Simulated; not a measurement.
**Band gap of Ge3N4 (P6_3/m) from density functionals to GW**

Aim: the gap of Ge3N4 (P6_3/m) at several levels of theory on one structure, with the time that each takes.

Program: an electronic-structure code. Level of theory: density functionals, hybrids and G0W0, plane waves, PAW. Results are calculated unless marked as measured.

**1. The structure**

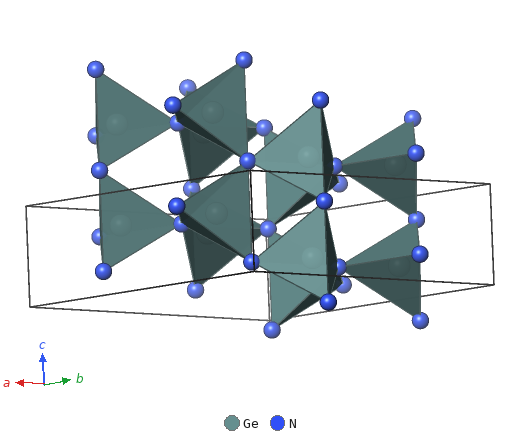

Start, viewed from a free direction; germanium teal, nitrogen blue. 1×1×2 cells are drawn. Some periodic images of atoms are drawn too.

The cell and positions are those that the Materials Project relaxed with its own functionals (PBE, PBE+U or r2SCAN), kept fixed. The default PAW set here is soft_2. Its files were made with PBE.

**2. LDA on the 6×6×8 mesh**

This step: DFT, LDA, plane waves, PAW.

File input.yaml:

```yaml
crystal:
  lattice:
    - [8.0509314886, 0.0, 0.0]
    - [-4.0254657443, 6.9723111933, 0.0]
    - [0.0, 0.0, 3.08352139]
  atoms:
    - { symbol: Ge, position: [0.8291483, 0.2354845, 0.75] }
    - { symbol: Ge, position: [0.5936638, 0.8291483, 0.25] }
    - { symbol: Ge, position: [0.2354845, 0.4063362, 0.25] }
    - { symbol: Ge, position: [0.7645155, 0.5936638, 0.75] }
    - { symbol: Ge, position: [0.4063362, 0.1708517, 0.75] }
    - { symbol: Ge, position: [0.1708517, 0.7645155, 0.25] }
    - { symbol: "N", position: [0.66666667, 0.33333333, 0.75] }
    - { symbol: "N", position: [0.33333333, 0.66666667, 0.25] }
    - { symbol: "N", position: [0.6696316, 0.97271698, 0.75] }
    - { symbol: "N", position: [0.69691462, 0.6696316, 0.25] }
    - { symbol: "N", position: [0.97271698, 0.30308538, 0.25] }
    - { symbol: "N", position: [0.02728302, 0.69691462, 0.75] }
    - { symbol: "N", position: [0.3303684, 0.02728302, 0.25] }
    - { symbol: "N", position: [0.30308538, 0.3303684, 0.75] }
kpoints:
  mp_grid: { grid: [6, 6, 8] }
  band_path:
    path:
      - [0.0, 0.0, 0.0]
      - [0.5, 0.0, 0.0]
      - [0.33333333, 0.33333333, 0.0]
      - [0.0, 0.0, 0.5]
      - [0.5, 0.0, 0.5]
      - [0.33333333, 0.33333333, 0.5]
    npoints: 1
hamiltonian:
  xc: lda
scf:
  occupations: { method: fixed }
  n_extra_bands: 8
output:
  eigenvalues: true
```

The run is started by

```bash
$ dft run input.yaml --threads 2 --pin off --max-ram 92160MiB --backend cuda --events-out ev --progress --plain --runs-dir out --devices 1 --max-vram 13GiB  # rebuilt from the run's record
```

Numbers of over 12 decimals in the logs are rounded to 6 here.

Output:

```text
scf.n_extra_bands = 8 over 62 filled bands (N_el = 124.0): the run solves 70 bands
GPUs: using 1 of 1 available (devices: 1).
Engine: dft, x86_64-unknown-linux-gnu
Pseudopotentials: kind: paw
Pseudopotential: Ge, paw, valence charge 14, recommended cutoff 420 eV (normal), Ge.paw
Pseudopotential: N, paw, valence charge 5, recommended cutoff 420 eV (normal), N.paw
Functional definition: SPW92
  exchange = slater_x
  correlation = pw_c
device memory: the entry about to start is reckoned to put 3.7 GiB on a device that reports 57.3 GiB free (of which the cap on the GPU budget leaves the run 13.0 GiB)
GPU FFT provider: cuFFT
GPU libraries: cuBLAS 13.8.2, cuFFT 12.4.0, cuSOLVER 12.3.4
Crystal: 14 atoms, lattice volume = 173.089 Å³
Basis set: ecut = 420 eV, 3377 PW (Γ)
Bands: 70, of which v1, the nominal top of the filled ones, is band 62 counted from 1 (61 counted from 0)
Symmetry: 12 space group operations
Space group: P63/m (ITA 176), of the structure as read, at distance tolerance 5.6e-5 Å
k-points: 40 of 288
Non-local potential: Ge, projectors of the file, l = 0: 2, l = 1: 2, l = 2: 3, l = 3: 1
Non-local potential: N, projectors of the file, l = 0: 2, l = 1: 2, l = 2: 1
PAW form: soft (Blöchl's): semilocal exchange-correlation on the pseudo side does not see the compensation charge
PAW frozen core: Ge, regenerated for the run's functional, and the local potential with it (the file was generated under x = pbe(κ = 0.804, μ = 0.219515), c = pbe(β = 0.066725))
PAW frozen core: N, regenerated for the run's functional, and the local potential with it (the file was generated under x = pbe(κ = 0.804, μ = 0.219515), c = pbe(β = 0.066725))
PAW one-centre angular grid: Ge, 590 points (default); XC on 64 Gauss nodes
PAW one-centre angular grid: N, 110 points (default); XC on 64 Gauss nodes
Initial density: superposition of atomic densities (neutral atoms: chi_scale 0, normalization atom), corrected by the library's trained network
Initial wavefunctions: pseudopotential atomic-orbital guess
GPU buffer pool allocated for 69984 grid points (all kernels)
GPU transforms: local potential and band sums: pruned to the plane-wave sphere, on 54×54×24
Functional: x = slater, c = lda
SCF iter   1: F=—  HF=-28287.696960 eV  |F-HF|=—  |Δ(HF+E_count)|=         —  Δρ=1.09e-2  dr2=2.08e-1  ethr=1.77e-3  ⟨swp⟩=4.7  Hψ=9322  notcnv=0  defer=205
preconditioner: auto → Resta (q_TF=auto, 2.581 Å⁻¹)  ε∞=3.4  [insulator: Δε(μ)=2.080 eV  Ē_g=20.401 eV  n_scr=56 (ndim 8)  ℏωp=31.4 eV  f_vac=0.076  ε∞_Penn≈3.4]
SCF iter   2: F=—  HF=-28287.633734 eV  |F-HF|=—  |Δ(HF+E_count)|=   6.32e-2  Δρ=3.19e-3  dr2=9.84e-3  ethr=1.68e-4  ⟨swp⟩=2.0  Hψ=4269  notcnv=0  defer=232
SCF iter   3: F=—  HF=-28287.630533 eV  |F-HF|=—  |Δ(HF+E_count)|=   3.20e-3  Δρ=1.38e-3  dr2=2.08e-3  ethr=7.93e-6  ⟨swp⟩=2.8  Hψ=4308  notcnv=0  defer=233
SCF iter   4: F=—  HF=-28287.629946 eV  |F-HF|=—  |Δ(HF+E_count)|=   5.87e-4  Δρ=3.51e-4  dr2=1.88e-4  ethr=1.68e-6  ⟨swp⟩=2.0  Hψ=3899  notcnv=0  defer=233
SCF iter   5: F=—  HF=-28287.629703 eV  |F-HF|=—  |Δ(HF+E_count)|=   2.44e-4  Δρ=8.30e-5  dr2=8.41e-6  ethr=1.52e-7  ⟨swp⟩=2.0  Hψ=5177  notcnv=0  defer=143
SCF iter   6: F=—  HF=-28287.630020 eV  |F-HF|=—  |Δ(HF+E_count)|=   3.17e-4  Δρ=3.16e-5  dr2=1.64e-6  ethr=6.78e-9  ⟨swp⟩=2.1  Hψ=4084  notcnv=0  defer=107
SCF iter   7: F=—  HF=-28287.630020 eV  |F-HF|=—  |Δ(HF+E_count)|=   4.51e-7  Δρ=8.18e-6  dr2=1.09e-7  ethr=1.32e-9  ⟨swp⟩=2.0  Hψ=5173  notcnv=0  defer=107
SCF iter   8: F=-28287.630020 eV  HF=-28287.630020 eV  |F-HF|=1.56e-9  |Δ(HF+E_count)|=   1.02e-8  Δρ=1.77e-6  dr2=6.20e-9  ethr=8.06e-11  ⟨swp⟩=9.5  Hψ=7958  notcnv=0
SCF 1 converged in 8 iterations: F = -28287.630020 eV  dr2 = 6.20e-9
[...]
device memory: the entry about to start is reckoned to put 2.5 GiB on a device that reports 56.8 GiB free (of which the cap on the GPU budget leaves the run 13.0 GiB)
NSCF: frozen V_eff on 6 k-points
SCF converged after 8 iterations
Free energy (F): -28287.630020 eV
Harris-Foulkes:  -28287.630020 eV  (|F-HF|=1.56e-9)
Internal energy: -28287.630020 eV  (E = F + TS)
E sigma→0 (E₀):  -28287.630020 eV
Fermi energy:    8.550113 eV
--- Per-component energies (eV) ---
  E_band       = -851.125196
  E_kinetic    = 1724.136961
  E_local      = -16786.058603  (includes V_loc(G=0)·N_el)
  E_nonlocal   = 2938.824885
  E_hartree    = 7190.602096
  E_xc         = -922.198051
  E_vxc        = -994.108355  (∫ρ·V_xc dr)
  E_paw        = -12624.840744  (= ΣΔE_a)
  E_vpaw       = -2115.127516  (= ΣTr[D̂ρ^β])
  E_aug_tail   = 0.002061  (compensation charges beyond the density's cutoff)
  E_ewald      = -9820.188934
  E_core_change = 12.090310  (= ΣΔE_core)
  E_smearing   = -0.000000  (= −TS)
  E_closure    = -0.000000  (closes the sum)
  Σ components = -28287.630020   (vs F -28287.630020, Δ=0.00e0)
--- Band table (eV; the first three rows and the last of 40) ---
  k-point 0: bands = [... 58 lower, 7.6692, 8.1098, 8.3151, 8.5501, 10.6819, 11.9392, 11.9392, 12.0713, ... 4 higher]
  k-point 1: bands = [... 58 lower, 7.6264, 7.7648, 7.8540, 8.5111, 11.4734, 12.5904, 12.5904, 13.1725, ... 4 higher]
  k-point 2: bands = [... 58 lower, 7.3975, 7.5479, 7.5479, 8.4028, 12.7083, 13.0663, 13.0663, 14.4470, ... 4 higher]
  k-point 39: bands = [... 58 lower, 7.5069, 7.5069, 7.5828, 7.5828, 12.4304, 12.4304, 13.4416, 13.4416, ... 4 higher]
```

Elapsed: 6.3 s, on 1 × NVIDIA H100 80GB HBM3 (shared by 6 runs) with 2 threads of AMD EPYC 7R13 (Zen 3), shared host; peak memory 0.92 GiB.

The column dr2 measures how far the density is from self-consistency, as an energy; F and HF (Harris–Foulkes) agree once it is small.

Numbers from this step:

```yaml
gap: 2.132 eV
valence_top_at: Γ
conduction_bottom_at: Γ
least_direct_gap: 2.132 eV
```

Over mesh and listed points the gap is 2.132 eV, direct, at k = Γ.

**3. PBEsol on the 6×6×8 mesh**

This step: DFT, PBEsol, plane waves, PAW.

Edit input.yaml of step 2 so:

```diff
@@ -32,3 +32,3 @@
 hamiltonian:
-  xc: lda
+  xc: pbesol
 scf:
```

Output:

```text
[...]
GPUs: using 1 of 1 available (devices: 1).
[...]
GPU FFT provider: cuFFT
GPU libraries: cuBLAS 13.8.2, cuFFT 12.4.0, cuSOLVER 12.3.4
Crystal: 14 atoms, lattice volume = 173.089 Å³
Basis set: ecut = 420 eV, 3377 PW (Γ)
Bands: 70, of which v1, the nominal top of the filled ones, is band 62 counted from 1 (61 counted from 0)
Symmetry: 12 space group operations
[...]
k-points: 40 of 288
[...]
GPU buffer pool allocated for 69984 grid points (all kernels)
[...]
SCF iter   1: F=—  HF=-28550.984614 eV  |F-HF|=—  |Δ(HF+E_count)|=         —  Δρ=1.02e-2  dr2=1.74e-1  ethr=1.77e-3  ⟨swp⟩=4.7  Hψ=10008  notcnv=0  defer=208
[...]
SCF iter   8: F=-28550.931073 eV  HF=-28550.931073 eV  |F-HF|=7.36e-8  |Δ(HF+E_count)|=   5.63e-7  Δρ=3.17e-6  dr2=3.51e-8  ethr=8.06e-11  ⟨swp⟩=10.6  Hψ=8690  notcnv=0
SCF 1 converged in 8 iterations: F = -28550.931073 eV  dr2 = 3.51e-8
[...]
NSCF: frozen V_eff on 6 k-points
SCF converged after 8 iterations
Free energy (F): -28550.931073 eV
[...]
Internal energy: -28550.931073 eV  (E = F + TS)
E sigma→0 (E₀):  -28550.931073 eV
Fermi energy:    8.759406 eV
[...]
--- Band table (eV; the first three rows and the last of 40) ---
  k-point 0: bands = [... 58 lower, 7.8889, 8.3119, 8.5267, 8.7594, 10.8758, 12.1840, 12.1840, 12.3429, ... 4 higher]
  k-point 1: bands = [... 58 lower, 7.8420, 7.9677, 8.0610, 8.7193, 11.6872, 12.8421, 12.8421, 13.4541, ... 4 higher]
  k-point 2: bands = [... 58 lower, 7.6078, 7.7608, 7.7608, 8.6093, 12.9490, 13.3255, 13.3255, 14.7145, ... 4 higher]
  k-point 39: bands = [... 58 lower, 7.7181, 7.7181, 7.7881, 7.7881, 12.6875, 12.6875, 13.7122, 13.7122, ... 4 higher]
```

The job ended after 8.2 s (1 × NVIDIA H100 80GB HBM3 (shared by 6 runs) with 2 threads; peak memory 0.92 GiB).

Numbers from this step:

```
gap                  : 2.116 eV
valence top at       : Γ
conduction bottom at : Γ
least direct gap     : 2.116 eV
```

Over mesh and listed points the gap is 2.116 eV, direct, at k = Γ. PBEsol against LDA: 2.116 − 2.132 = −0.016 eV, with the same mesh, files and cutoff, and both edges at the same k points.

**4. PBE on the 6×6×8 mesh**

Levels along a band path and on the mesh show where this functional puts the band edges.

This step: DFT, PBE, plane waves, PAW.

Edit input.yaml of step 3 so:

```diff
@@ -24,13 +24,10 @@
     path:
-      - [0.0, 0.0, 0.0]
-      - [0.5, 0.0, 0.0]
-      - [0.33333333, 0.33333333, 0.0]
-      - [0.0, 0.0, 0.5]
-      - [0.5, 0.0, 0.5]
-      - [0.33333333, 0.33333333, 0.5]
-    npoints: 1
+      - [[0.0, 0.0, 0.0], [0.5, 0.0, 0.0], [0.33333333, 0.33333333, 0.0], [0.0, 0.0, 0.0], [0.0, 0.0, 0.5], [0.5, 0.0, 0.5], [0.33333333, 0.33333333, 0.5], [0.0, 0.0, 0.5]]
+      - [[0.5, 0.0, 0.5], [0.5, 0.0, 0.0]]
+      - [[0.33333333, 0.33333333, 0.5], [0.33333333, 0.33333333, 0.0]]
+    npoints: 10
 hamiltonian:
-  xc: pbesol
+  xc: pbe
 scf:
-  occupations: { method: fixed }
+  occupations: { method: fermi_dirac, width: 0.02 }
   n_extra_bands: 8
@@ -38 +35,5 @@
   eigenvalues: true
+  write_density: true
+  write_potential: true
+  elf: true
+  volumetric_format: npy
```

Output:

```text
[...]
GPUs: using 1 of 1 available (devices: 1).
[...]
GPU FFT provider: cuFFT
GPU libraries: cuBLAS 13.8.2, cuFFT 12.4.0, cuSOLVER 12.3.4
Crystal: 14 atoms, lattice volume = 173.089 Å³
Basis set: ecut = 420 eV, 3377 PW (Γ)
Bands: 70, of which v1, the nominal top of the filled ones, is band 62 counted from 1 (61 counted from 0)
Symmetry: 12 space group operations
[...]
k-points: 40 of 288
[...]
--- Band table (eV; the first three rows and the last of 40) ---
  k-point 0: bands = [... 58 lower, 8.0193, 8.4305, 8.6506, 8.8774, 11.0379, 12.3832, 12.3832, 12.5862, ... 4 higher]
  k-point 1: bands = [... 58 lower, 7.9766, 8.0974, 8.1966, 8.8357, 11.8466, 13.0345, 13.0345, 13.6795, ... 4 higher]
  k-point 2: bands = [... 58 lower, 7.7417, 7.8962, 7.8962, 8.7256, 13.1089, 13.5345, 13.5345, 14.9089, ... 4 higher]
  k-point 39: bands = [... 58 lower, 7.8511, 7.8511, 7.9189, 7.9189, 12.9044, 12.9044, 13.9257, 13.9257, ... 4 higher]
[key lines of the parts left out:]
SCF converged after 8 iterations
Free energy (F): -28841.915698 eV
Fermi energy:    9.981356 eV
```

The job ended after 7.8 s (1 × NVIDIA H100 80GB HBM3 (shared by 6 runs) with 2 threads; peak memory 1.1 GiB).

This step gave:

```yaml
gap: 2.161 eV
valence_top_at: Γ
conduction_bottom_at: Γ
least_direct_gap: 2.161 eV
```

Over mesh and path the gap is 2.161 eV, direct, at k = Γ. PBE against PBEsol: 2.161 − 2.116 = +0.045 eV, with the same mesh, files and cutoff, and both edges at the same k points.

**5. PBE+SOC on the 6×6×8 mesh**

This run has two-component orbitals with spin-orbit coupling.

This step: DFT, PBE with spin-orbit coupling, plane waves, PAW.

input.yaml, the sections that differ from step 4:

```yaml
kpoints:
  mp_grid: { grid: [6, 6, 8] }
  band_path:
    path:
      - [0.0, 0.0, 0.0]
      - [0.5, 0.0, 0.0]
      - [0.33333333, 0.33333333, 0.0]
      - [0.0, 0.0, 0.5]
      - [0.5, 0.0, 0.5]
      - [0.33333333, 0.33333333, 0.5]
    npoints: 1
scf:
  occupations: { method: fixed }
  n_extra_bands: 16
magnetization:
  noncollinear: true
  spin_orbit: true
# crystal, hamiltonian, output: as in step 4
```

Output:

```text
[...]
GPUs: using 1 of 1 available (devices: 1).
[...]
non-collinear run that drives no moment, with spin-orbit: no starting moment large enough to seed its density (crystal.atoms[].spin), no starting occupations that ask for one, no magnetisation constraint and no magnetic field, so the semilocal B_xc is pinned to zero
[...]
GPU FFT provider: cuFFT
[...]
k-point 0: bands = [... 120 lower, 8.6499, 8.6499, 8.8766, 8.8766, 11.0381, 11.0381, 12.3774, 12.3774, ... 12 higher]
  k-point 1: bands = [... 120 lower, 8.1959, 8.1959, 8.8349, 8.8349, 11.8464, 11.8464, 13.0288, 13.0288, ... 12 higher]
  k-point 2: bands = [... 120 lower, 7.8974, 7.8974, 8.7249, 8.7249, 13.1078, 13.1078, 13.5302, 13.5302, ... 12 higher]
  k-point 39: bands = [... 120 lower, 7.9177, 7.9177, 7.9190, 7.9190, 12.8995, 12.8995, 12.9076, 12.9076, ... 12 higher]
[key lines of the parts left out:]
SCF converged after 10 iterations
Magnetization: |M| = 0.0000 μB,  M = (+0.0000, +0.0000, +0.0000) μB
Free energy (F): -28842.509933 eV
Fermi energy:    8.876638 eV
```

Run time: 9.4 s. Hardware: 1 × NVIDIA H100 80GB HBM3 (shared by 6 runs) with 2 threads; peak memory 1.6 GiB; 14 s of CPU time.

This step gave:

```yaml
gap: 2.161 eV
valence_top_at: Γ
conduction_bottom_at: Γ
least_direct_gap: 2.161 eV
```

Over mesh and listed points the gap is 2.161 eV, direct, at k = Γ. PBE+SOC against PBE: 2.161 − 2.161 = +0.000 eV, with the same mesh, set of files (read in its fully relativistic form for the spin-orbit run) and cutoff, and both edges at the same k points. The spin-orbit run sees mesh and listed points alone, so its gap is an upper bound: the coupling can move an edge off these points, and the change over the zone, its sign included where it is small, is not known.

**6. HSE06 on the 3×3×6 mesh**

HSE06 mixes in a quarter of exact exchange at short range.

This step: DFT, HSE06, plane waves, PAW.

Edit input.yaml of step 5 so:

```diff
@@ -21,3 +21,3 @@
 kpoints:
-  mp_grid: { grid: [6, 6, 8] }
+  mp_grid: { grid: [3, 3, 6] }
   band_path:
@@ -32,14 +32,7 @@
 hamiltonian:
-  xc: pbe
+  xc: hse06
 scf:
   occupations: { method: fixed }
-  n_extra_bands: 16
-magnetization:
-  noncollinear: true
-  spin_orbit: true
+  n_extra_bands: 8
 output:
   eigenvalues: true
-  write_density: true
-  write_potential: true
-  elf: true
-  volumetric_format: npy
```

Output:

```text
[...]
GPUs: using 1 of 1 available (devices: 1).
[...]
davidson cushion auto → on  (no smearing: the cushion is to keep the highest requested band from converging to the state above it; pin scf.eigensolver.cushion to override)
[...]
GPU FFT provider: cuFFT
GPU libraries: cuBLAS 13.8.2, cuFFT 12.4.0, cuSOLVER 12.3.4
Crystal: 14 atoms, lattice volume = 173.089 Å³
Basis set: ecut = 420 eV, 3377 PW (Γ)
[...]
Fermi energy:    7.930736 eV
[...]
--- Band table (eV; the first three rows and the last of 12) ---
  k-point 0: bands = [... 58 lower, 7.1182, 7.4431, 7.7194, 7.9307, 11.5973, 12.9823, 12.9823, 13.1066, ... 4 higher]
  k-point 1: bands = [... 58 lower, 7.0112, 7.0112, 7.0171, 7.8634, 12.8757, 14.0096, 14.0096, 15.0211, ... 4 higher]
  k-point 2: bands = [... 58 lower, 6.6297, 6.7903, 6.7903, 7.5225, 13.8643, 13.8643, 14.6573, 14.9791, ... 4 higher]
  k-point 11: bands = [... 58 lower, 6.8306, 6.8306, 6.8932, 6.8932, 13.4927, 13.4927, 14.5424, 14.5424, ... 4 higher]
[key lines of the parts left out:]
Free energy (F): -28847.167307 eV
```

Run time: 50 s. Hardware: 1 × NVIDIA H100 80GB HBM3 (shared by 6 runs) with 2 threads; peak memory 1.9 GiB.

Numbers from this step:

* gap: 3.667 eV
* valence top at: Γ
* conduction bottom at: Γ
* least direct gap: 3.667 eV
* exact-exchange fraction: 0.25

Over mesh and listed points the gap is 3.667 eV, direct, at k = Γ. HSE06 against PBE: 3.667 − 2.161 = +1.506 eV. The runs also differ in mesh (6×6×8 and 3×3×6), so how much of this comes from the functional alone is not known.

**7. PBE0 on the 3×3×6 mesh**

PBE0 mixes in a quarter of exact exchange at all distances.

This step: DFT, PBE0, plane waves, PAW.

Edit input.yaml of step 6 so:

```diff
@@ -32,3 +32,3 @@
 hamiltonian:
-  xc: hse06
+  xc: pbe0
 scf:
```

Output:

```text
[...]
GPUs: using 1 of 1 available (devices: 1).
[...]
GPU FFT provider: cuFFT
GPU libraries: cuBLAS 13.8.2, cuFFT 12.4.0, cuSOLVER 12.3.4
Crystal: 14 atoms, lattice volume = 173.089 Å³
Basis set: ecut = 420 eV, 3377 PW (Γ)
Bands: 70, of which v1, the nominal top of the filled ones, is band 62 counted from 1 (61 counted from 0)
Symmetry: 12 space group operations
[...]
k-points: 12 of 54
[...]
Fermi energy:    7.537103 eV
[...]
--- Band table (eV; the first three rows and the last of 12) ---
  k-point 0: bands = [... 58 lower, 6.7355, 7.0482, 7.3307, 7.5371, 11.9315, 13.3402, 13.3402, 13.4679, ... 4 higher]
  k-point 1: bands = [... 58 lower, 6.6189, 6.6189, 6.6205, 7.4709, 13.2294, 14.3790, 14.3790, 15.3967, ... 4 higher]
  k-point 2: bands = [... 58 lower, 6.2306, 6.3922, 6.3922, 7.1275, 14.2278, 14.2278, 15.0354, 15.3484, ... 4 higher]
  k-point 11: bands = [... 58 lower, 6.4329, 6.4329, 6.4952, 6.4952, 13.8559, 13.8559, 14.9139, 14.9139, ... 4 higher]
[key lines of the parts left out:]
Free energy (F): -28847.734887 eV
```

Run time: 57 s. Hardware: 1 × NVIDIA H100 80GB HBM3 (shared by 6 runs) with 2 threads; peak memory 1.9 GiB; 92 s of CPU time.

Numbers from this step:

| Item | Value |
| --- | --- |
| gap | 4.394 eV |
| valence top at | Γ |
| conduction bottom at | Γ |
| least direct gap | 4.394 eV |
| exact-exchange fraction | 0.25 |

Over mesh and listed points the gap is 4.394 eV, direct, at k = Γ. PBE0 against HSE06: 4.394 − 3.667 = +0.727 eV, with the same mesh, files and cutoff, and both edges at the same k points.

[end of part 1 of 2]

[Paths, hosts, dates, memory and timing lines, banners, echoed tables and standing remarks are left out of the program output.]

[Logs are printed without paths, hosts, clocks, repeated set-up lines and the standing remarks that a program may print on its own settings, such as how far it seeks lower states.]

[Runs of the session that timed out or met a known fault of the program may be left out.]

[Cells called generated may have been cut or substituted from an entry of the Crystallography Open Database or the Materials Project.]

[Hosts, paths, dates, database ids (printed as entryN), source tags and the programs' standing remarks are cut or masked in the printed files.]

[Where an RPA ε∞ is given, it is that of the G0W0 mesh and is not shown converged in it. Names of k-points follow the symmetry that the program found, which can be lower than the space group named. Band edges on a path are those of the sampled points; other points can move an edge, and change direct to indirect where valleys lie close.]

[Hybrid gaps are those of their k-mesh and are not shown converged in it.]
